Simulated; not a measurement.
# Where C_Li puts its levels in the gap of LiF (Fm-3m)

Charge states of C_Li in LiF (Fm-3m), set against the band edges. Model: a cell of 54 host atoms with 1 Li taken out and 1 C put in.

Main program and level: unnamed code; place-levels on PBEsol runs: charge-transition levels and formation energies with image-charge correction and potential alignment at the atomic sites; PAW set soft_1.

## (1) Set-up

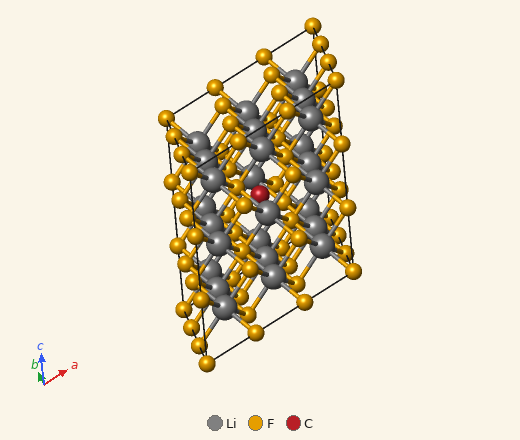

The starting structure, seen slightly off an axis (lithium grey, fluorine orange, carbon red). Bonds to atoms that aren't drawn are left out. Some periodic images of atoms are drawn too.

The cell holds 54 atoms: 26 Li, 27 F and 1 C. Its edges and angles: a = 8.499 Å, b = 8.499 Å, c = 8.499 Å, α = 60.0°, β = 60.0°, γ = 60.0°. It derives from LiF (space group Fm-3m). Nearest the centre at fractional (0.667, 0.667, 0.333): C51 at 0.00 Å, F28 at 2.00 Å, F34 at 2.00 Å, F32 at 2.00 Å, F44 at 2.00 Å, F46 at 2.00 Å, F50 at 2.00 Å, Li13 at 2.83 Å.

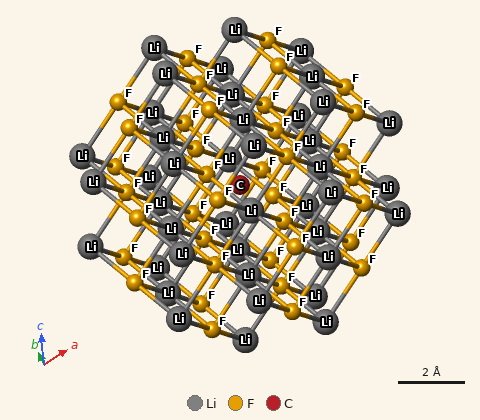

The atoms within 5 Å of the centre.

As a file:

```xyz
54
Lattice="0.0000 6.0099 6.0099 6.0099 0.0000 6.0099 6.0099 6.0099 0.0000" Properties=species:S:1:pos:R:3 pbc="T T T"
Li    0.0000    0.0000    0.0000
F     2.0033    2.0033    2.0033
Li    2.0033    2.0033    0.0000
F     4.0066    4.0066    2.0033
Li    4.0066    4.0066    0.0000
F     6.0099    6.0099    2.0033
Li    2.0033    0.0000    2.0033
F     4.0066    2.0033    4.0066
Li    4.0066    2.0033    2.0033
F     6.0099    4.0066    4.0066
Li    6.0099    4.0066    2.0033
F     8.0132    6.0099    4.0066
Li    4.0066    0.0000    4.0066
F     6.0099    2.0033    6.0099
Li    6.0099    2.0033    4.0066
F     8.0132    4.0066    6.0099
Li    8.0132    4.0066    4.0066
F    10.0165    6.0099    6.0099
Li    0.0000    2.0033    2.0033
F     2.0033    4.0066    4.0066
Li    2.0033    4.0066    2.0033
F     4.0066    6.0099    4.0066
Li    4.0066    6.0099    2.0033
F     6.0099    8.0132    4.0066
Li    2.0033    2.0033    4.0066
F     4.0066    4.0066    6.0099
Li    4.0066    4.0066    4.0066
F     6.0099    6.0099    6.0099
Li    6.0099    6.0099    4.0066
F     8.0132    8.0132    6.0099
Li    4.0066    2.0033    6.0099
F     6.0099    4.0066    8.0132
Li    6.0099    4.0066    6.0099
F     8.0132    6.0099    8.0132
Li    8.0132    6.0099    6.0099
F    10.0165    8.0132    8.0132
Li    0.0000    4.0066    4.0066
F     2.0033    6.0099    6.0099
Li    2.0033    6.0099    4.0066
F     4.0066    8.0132    6.0099
Li    4.0066    8.0132    4.0066
F     6.0099   10.0165    6.0099
Li    2.0033    4.0066    6.0099
F     4.0066    6.0099    8.0132
Li    4.0066    6.0099    6.0099
F     6.0099    8.0132    8.0132
Li    6.0099    8.0132    6.0099
F     8.0132   10.0165    8.0132
Li    4.0066    4.0066    8.0132
F     6.0099    6.0099   10.0165
C     6.0099    6.0099    8.0132
F     8.0132    8.0132   10.0165
Li    8.0132    8.0132    8.0132
F    10.0165   10.0165   10.0165
```

Screening for the image-charge correction: ε∞ = 2.09, ε0 = 9.46, from a response run on this crystal (DFPT, PBEsol) at that run's own cell.

The cell's shortest repeat is 8.5 Å.

## (2) Charge states

Levels follow from differences of total energies between charge states, each relaxed by itself.

Each atom starts 0.05 Å or so off its site in a random direction: a symmetric start keeps its symmetry, and would miss off-centre moves and Jahn–Teller distortions. Forces are taken at one point at (¼, ¼, ¼). The cell holds 1 electron more than the neutral one, with a uniform background that keeps it neutral on the whole.

The sampling was tested on the host first: at the k-points planned (1x1x1 shifted 0.25 0.25 0.25) its energy lies 0.006 eV an atom from the dense-mesh value, under the bound of 0.02 eV set for this test; that bounds the host's error, not the defect's.

One of the inputs; charge, spin and start change from state to state.

Input file qm1.relax_smeared/input.yaml:

```yaml
crystal:
  lattice:
    - [0.0, 2.00329385, 2.00329385]
    - [2.00329385, 0.0, 2.00329385]
    - [2.00329385, 2.00329385, 0.0]
  atoms:
    - { symbol: Li, position: [0.0, 0.0, 0.0] }
    - { symbol: F, position: [0.5, 0.5, 0.5] }
  supercell: [3, 3, 3]
  defects: [{ substitution: { at: 50, symbol: C } }]
total_charge: -1
basis:
  ecutwfc: 420
  xc_grid: 2
hamiltonian:
  xc: pbesol
  pseudopotentials: { kind: paw, paw: { folder: soft_1 }, xc_functional: pbe }
kpoints:
  mp_grid: { grid: [1, 1, 1], shift: [0.25, 0.25, 0.25] }
scf:
  occupations: { method: fermi_dirac, width: 0.01 }
  max_iter: 60
output:
  forces: true
  charged_corrections: { epsilon: 2.09, static_epsilon: 9.46 }
relax:
  f_tol: 0.02
  max_steps: 80
  random_displacement: { amplitude: 0.05, seed: 1831 }
checkpoint:
  write: "../qm1.relax_smeared.run"
  compress: false
  write_wavefunctions: true
  write_every: 100000
```

Run with:

```
dft run input.yaml --threads 4 --pin off --max-ram 7536MiB --backend cpu --events-out ev --progress --plain --runs-dir out
```

The relaxed structure is kept and the sampling changed to a 2×2×2 shifted mesh.

The run of this state that the levels use, under PBEsol:

Input file qm1.point/input.yaml:

```yaml
crystal:
  checkpoint: "../qm1.relax_smeared.run"
  host: checkpoint
total_charge: -1
basis:
  ecutwfc: 420
  xc_grid: 2
hamiltonian:
  xc: pbesol
  pseudopotentials: { kind: paw, paw: { folder: soft_1 }, xc_functional: pbe }
kpoints:
  mp_grid: { grid: [2, 2, 2], shift: [0.5, 0.5, 0.5] }
scf:
  occupations: { method: fermi_dirac, width: 0.01 }
  max_iter: 60
output:
  forces: true
  eigenvalues: true
  charged_corrections:
    epsilon: 2.09
    static_epsilon: 9.46
    defect_position: [0.666667, 0.666667, 0.333333]
  eigenstates: { localisation: true }
  populations: true
  band_densities: [{ bands: [v1, v1] }, { bands: [c1, c1] }]
  write_density: true
  write_potential: true
  volumetric_format: npy
checkpoint:
  read: "../qm1.relax_smeared.run"
  write: "../qm1.point.run"
  compress: false
  write_wavefunctions: false
  write_every: 100000
```

Relaxations under PBEsol at one point at (¼, ¼, ¼); times on 4 threads of Arm Neoverse V1, shared host:

```csv
charge,moment (μB),occupations,outcome,steps,largest displacement against the far atoms (Å),time
−1,0,fixed,not converged,-,-,14 s
−1,0,fermi-dirac,converged,15,0.77,61 s
0,1,fixed,converged,27,0.60,3.2 min
+1,0,fixed,converged,12,0.44,47 s
+2,1,fixed,converged,10,0.45,97 s
−1,2,fixed,converged,19,1.30,2.1 min
```

Single points under PBEsol at a 2×2×2 shifted mesh; times on 4 threads of Arm Neoverse V1, shared host:

| charge | moment (μB) | occupations | outcome | time |
| --- | --- | --- | --- | --- |
| −1 | 0 | fermi-dirac | converged | 28 s |
| 0 | 1 | fermi-dirac | converged | 55 s |
| +1 | 0 | fermi-dirac | converged | 28 s |
| +2 | 1 | fermi-dirac | converged | 52 s |
| −1 | 2 | fermi-dirac | converged | 57 s |

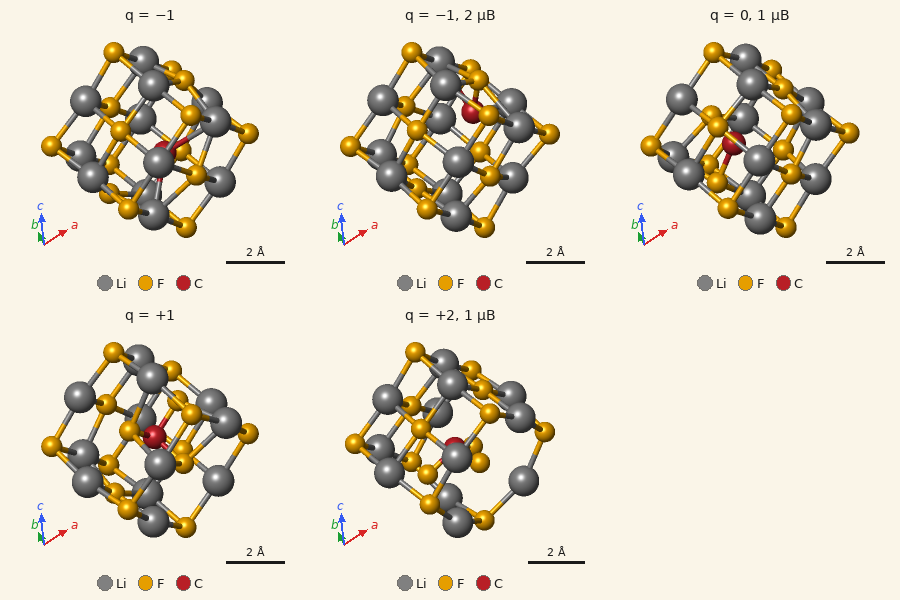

The structures near the centre after relaxation with PBEsol, by charge.

Distances (Å) from C51 to the nearest atoms after relaxation with PBEsol:

```csv
charge,moment (μB),1.,2.,3.,4.,5.,6.
−1,0,F 1.58,Li 2.22,F 2.23,F 2.24,Li 2.25,Li 2.48
−1,2,F 1.46,Li 2.03,Li 2.21,Li 2.22,F 2.35,F 2.61
0,1,F 1.55,F 1.56,F 2.39,F 2.50,Li 2.51,Li 2.55
+1,0,F 1.50,F 1.50,F 1.50,F 2.50,F 2.50,F 2.50
+2,1,F 1.35,F 1.35,F 1.35,F 2.37,F 2.37,F 2.38
```

## (3) place-levels, PBEsol

A charged cell interacts with its images and the background, and its potential has another zero than the host's. place-levels removes the first by a point-charge model, screened by the static dielectric constant since the ions have relaxed around the charge, and the second by comparing potentials at atoms far from the defect.

The host is a run of the defect-free crystal in the same cutoffs, grids and k-points, so that basis and sampling errors cancel in part in the differences. The host is run in a cell of 2 atoms on a matching mesh. Its band edges are searched through the zone by a band path, so the gap is smaller than, or equal to, that on the mesh. Chemical potentials are energies per atom of Li (bcc) and C (diamond), run with the same functional and cutoff. Carbon is taken as diamond, which semilocal functionals can put about 0.1 eV an atom over graphite.

Input file levels.point.yaml:

```yaml
host:
  run: host.point.run
states: [qm1.point.run, q0_M1.point.run, qp1.point.run, qp2_M1.point.run, qm1_M2.point.run]
geometry_from:
  qm1.point.run: qm1.relax_smeared.run
  q0_M1.point.run: q0_M1.relax.run
  qp1.point.run: qp1.relax.run
  qp2_M1.point.run: qp2_M1.relax.run
  qm1_M2.point.run: qm1_M2.relax.run
chemical_potentials:
  Li:
    energy: -202.997011
    dataset: <sha256 of the dataset>
  C:
    energy: -246.668769
    dataset: "<sha256 of the dataset>"
epsilon: 2.09
static_epsilon: 9.46
vertical:
  - { from: qm1.point.run, to: qm1.point_neutral.run }
  - { from: qp1.point.run, to: qp1.point_neutral.run }
  - { from: qp2_M1.point.run, to: qp2_M1.point_neutral.run }
  - { from: qm1_M2.point.run, to: qm1_M2.point_neutral.run }
```

Run with:

```
dft place-levels levels.point.yaml -- --threads 4 --pin off --max-ram 7536MiB
```

Numbers of over 12 decimals in the logs are rounded to 6 here.

The program printed:

```text
[... repeated set-up lines and file paths are left out, and long positions are rounded to six places ...]
(+2/+1) 2.257 eV above the valence edge, 6.801 eV under the conduction edge
(+1/0) 4.524 eV above the valence edge, 4.534 eV under the conduction edge
(0/-1) 4.955 eV above the valence edge, 4.103 eV under the conduction edge
formation energy of charge +2: +4.258 eV with the Fermi level at the valence edge
formation energy of charge +1: +6.515 eV with the Fermi level at the valence edge
formation energy of charge 0: +11.038 eV with the Fermi level at the valence edge
formation energy of charge -1: +15.993 eV with the Fermi level at the valence edge
vertical -1 to 0: no energy, since no alignment is typed
  the change from vertical[0].from (qm1.point.run) to vertical[0].to (qm1.point_neutral.run): by its potential at epsilon 2.09 it stands at 0.746 0.586 0.254, with an rms radius of about 1.4 Å (0.8 0.8 0.8 Å across the planes of the cell's vectors); [...]
vertical +1 to 0: no energy, since no alignment is typed
  the change from vertical[1].from (qp1.point.run) to vertical[1].to (qp1.point_neutral.run): by its potential at epsilon 2.09 it stands at 0.741 0.532 0.408, with an rms radius of about 2.4 Å (1.5 1.0 1.5 Å across the planes of the cell's vectors); [...]
vertical +2 to 0: no energy, since no alignment is typed
  the change from vertical[2].from (qp2_M1.point.run) to vertical[2].to (qp2_M1.point_neutral.run): by its potential at epsilon 2.09 it stands at 0.710 0.712 0.242, with an rms radius of about 2.4 Å (1.5 1.5 1.2 Å across the planes of the cell's vectors); [...]
vertical -1 to 0: no energy, since no alignment is typed
  the change from vertical[3].from (qm1_M2.point.run) to vertical[3].to (qm1_M2.point_neutral.run): by its potential at epsilon 2.09 it stands at 0.803 0.573 0.427, with an rms radius of about 1.4 Å (0.8 0.8 0.8 Å across the planes of the cell's vectors); [...]
  edges by pbesol, gap 9.057 eV; the host is sampled to repeats of 17.00 Å
  the defect's cells are sampled to repeats of 17.00 Å, like sampling
  charge +2: -27218.5610 eV with its correction of +1.391 eV, at epsilon 9.46, aligned at sites: +0.1146 eV, mean over 21 atomic sites at or beyond 4.25 Å from the defect at [0.6667, 0.6667, 0.3333], with +0.000000 for the charge's moments and without [...]
  charge +1: -27215.3078 eV with its correction of +0.373 eV, at epsilon 9.46, aligned at sites: +0.0826 eV, mean over 21 atomic sites at or beyond 4.25 Å from the defect at [0.6667, 0.6667, 0.3333], with +0.000000 for the charge's moments and without [...]
  charge 0: +0.000 eV for its dipole among its images, +0.078 omitted
  charge -1: -27203.8362 eV with its correction of +0.225 eV, at epsilon 9.46, aligned at sites: +0.0653 eV, mean over 21 atomic sites at or beyond 4.25 Å from the defect at [0.6667, 0.6667, 0.3333], with -0.000000 for the charge's moments and without [...]
  charge -1: states[0] (qm1.point.run) stands 1.235 eV higher, with a moment of 0.00 μB against 2.00
  of states[3] (qp2_M1.point.run): it parts from the run at its places by a charge that spreads by about 1.5 Å along one vector (1.2 Å or more is wide), by its potential at epsilon 2.09, taken for that of held ions (one typed too small widens it), where the [...]
  of states[2] (qp1.point.run): it parts from the run at its places by a charge that spreads by about 1.5 Å along one vector (1.2 Å or more is wide), by its potential at epsilon 2.09, taken for that of held ions (one typed too small widens it), where the cell [...]
  of states[1] (q0_M1.point.run): its alignment with the host at atomic sites is doubtful: the cell is too small to show whether the defect's potential has decayed: take a larger one; [...]
  of states[4] (qm1_M2.point.run): its alignment with the host at atomic sites is doubtful: the cell is too small to show whether the defect's potential has decayed: take a larger one; [...]
  of states[0] (qm1.point.run): its alignment with the host at atomic sites is doubtful: the cell is too small to show whether the defect's potential has decayed: take a larger one; [...]
  of vertical[1].from (qp1.point.run): it parts from the run at its places by a charge that spreads by about 1.5 Å along one vector (1.2 Å or more is wide), by its potential at epsilon 2.09, taken for that of held ions (one typed too small widens it), where [...]
  of vertical[2].from (qp2_M1.point.run): it parts from the run at its places by a charge that spreads by about 1.5 Å along one vector (1.2 Å or more is wide), by its potential at epsilon 2.09, taken for that of held ions (one typed too small widens it), [...]
  of vertical[2].to (qp2_M1.point_neutral.run): it set out from the moments of a save, which an earlier run chose (saved_moments_taken); [...]
  of vertical[3].to (qm1_M2.point_neutral.run): it set out from the moments of a save, which an earlier run chose (saved_moments_taken)
```

Wall time 0.61 s (4 threads of Arm Neoverse V1, shared host).

Levels between the charges placed, in eV above the valence top:

```csv
,gap (eV),(+2/+1),(+1/0),(0/−1)
PBEsol,9.06,2.26,4.52,4.95
```

Corrections by state:

```
charge  moment (μB)  image terms and alignment (eV)  band filling (eV)  ε used  over the lowest of its charge, as the program ranks them, band filling apart (eV)
    +2          1.0                           1.391                  -    9.46                                                                              0.000
    +1          0.0                           0.373                  -    9.46                                                                              0.000
     0          1.0                           0.000                  -       -                                                                              0.000
    −1          2.0                           0.225                  -    9.46                                                                              0.000
    −1          0.0                           0.205                  -    9.46                                                                              1.235
```

The charged structures listed were also run neutral, and place-levels reads from each pair, by the potential or the spins, how wide the charge is by which they differ; that can be the carrier of either run.

| charge | rms radius (Å) | spread where it is widest against the cell (Å) | wide from (Å) | reading |
| --- | --- | --- | --- | --- |
| +2 | 2.4 | 1.46 | 1.20 | wide |
| +1 | 2.4 | 1.52 | 1.20 | wide |
| −1 | 1.4 | 0.80 | 1.20 | narrow |

The neutral runs of these pairs need not share the spin of the lowest neutral state, and very wide values only mean spread over the cell.

From the program's caveats on the states, each cut to its opening words:

- charge +2 (1 μB), +1: it parts from the run at its places by a charge that spreads by about 1.5 Å along one vector (1.2 Å or more is wide), by its potential at epsilon 2.09, taken [...]
- charge +2 (1 μB), +1, 0 (1 μB), −1 (2 μB), −1: its alignment with the host at atomic sites is doubtful: the cell is too small to show whether the defect's potential has decayed: take a larger one
- charge 0 (1 μB): the far atoms show a dipole or second moment of the defect's charge, for which the correction takes or leaves out 0.078 eV: further moments aren't read, and [...]
- charge −1 (2 μB): the far atoms show a dipole or second moment of the defect's charge, for which the correction takes or leaves out 0.628 eV: further moments aren't read, and [...]
- charge −1: the far atoms show a dipole or second moment of the defect's charge, for which the correction takes or leaves out 0.351 eV: further moments aren't read, and [...]

Chemical potentials of the elements' reference phases, run alike. Formation energies (elemental references), with the Fermi level at the valence top and at the conduction bottom (gap 9.06 eV):

```
charge  at valence top (eV)  at conduction bottom (eV)  correction included (eV)
    +2                 4.26                      22.37                      1.39
    +1                 6.51                      15.57                      0.37
     0                11.04                      11.04                      0.00
    −1                15.99                       6.94                      0.22
```

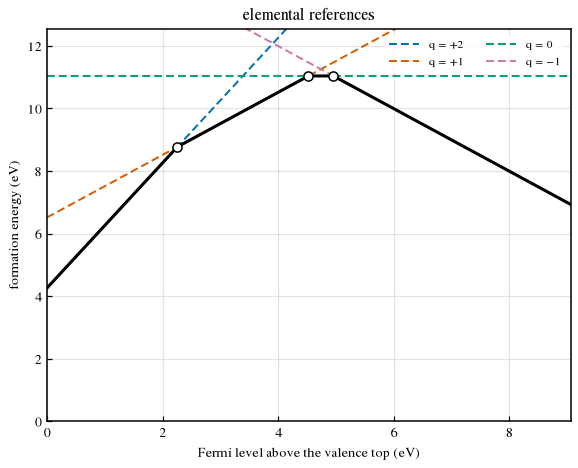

Formation energy against Fermi level; the thick line follows the lowest charge state and circles mark the transition levels.

## (4) Results

| Item | Value |
| --- | --- |
| gap of the host | 9.06 eV (PBEsol) |
| level (plus 2/plus 1) | 2.26 eV above the valence top |
| level (plus 1/0) | 4.52 eV above the valence top |
| level (0/minus 1) | 4.95 eV above the valence top |
| lowest of the charges placed, just above the valence top (0.02 eV) | +2 |
| lowest of the charges placed, just below the conduction bottom (0.02 eV) | −1 |
| lowest formation energy at mid-gap of the charges run, elemental references | 11.04 eV |

Of the charges placed (−1, 0, +1 and +2), the lowest changes at 2.26 eV (+2/+1), 4.52 eV (+1/0) and 4.95 eV (0/−1) above the valence top, in a gap of 9.06 eV. Charges above +2 and below −1 were not placed, so these runs say nothing of levels that involve them. States placed: +2 at 1 μB; +1 at 0 μB; 0 at 1 μB; −1 at 2 μB and 0 μB. Other spin states or structures, where not listed, weren't placed. At charge −1 the atom put in ends up to 1.3 Å from its starting place, so the name tells the start alone and the levels can join different sites. C is taken at its element; compounds, which aren't counted here, bound the chemical potentials and would shift these formation energies. The program doubts the alignment of potentials for at least one state, a sign that the cell is small. Limits: the images are only 8.5 Å apart; PBEsol makes the gap too small and tends to spread out bound carriers; where a gas molecule sets a chemical potential or the host's formation energy, its binding is uncorrected.

[Logs are printed without paths, hosts, clocks, repeated set-up lines and the standing remarks that a program may print on its own settings, such as how far it seeks lower states.]

[Hosts, paths, dates, database ids (printed as entryN), source tags and the programs' standing remarks are cut or masked in the printed files.]

[Where a table of states has a column of steps, it counts the stored structures, which are thinned; the runs took as many ionic steps or more.]

[A defect's name tells the site on which it was built; relaxed atoms can leave that site.]

[For some hosts the program warned that the k-mesh of the response run may be too coarse for force constants and the static dielectric constant; such warnings are not shown here.]
